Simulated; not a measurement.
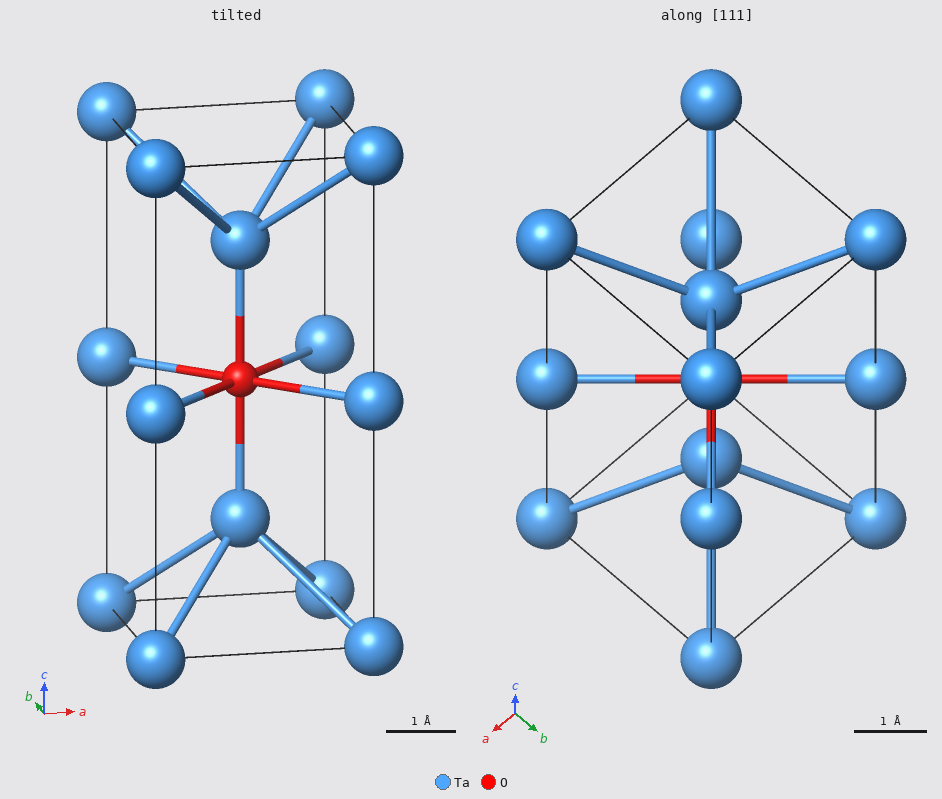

The figure gives a ball-and-stick picture of the atoms, viewed slightly off an axis and along [111]. One conventional unit cell is framed, with atoms on its boundary repeated.

- Chemical formula Ta$_{4}$O.
- Symmetry: P4/mmm (No. 123), primitive tetragonal lattice.
- With Z = 1, the cell contains 4 Ta, 1 O.
- Numbers of contacts at bonding distance: Ta 4 to 8 (mean 5.5) and O 6. Not all metal-metal contacts are counted.

Its origin is a structure listed in the Materials Project. Earlier steps of the study may have refined or changed the cell and positions. It went into a calculation with the program.

Cost: the PBE single point behind this (5 atoms in its input) took 2.3 min (wall time) on one thread of Arm Neoverse V2, with a peak memory of 1.6 GiB. The host was shared with other jobs. The program was a development build.
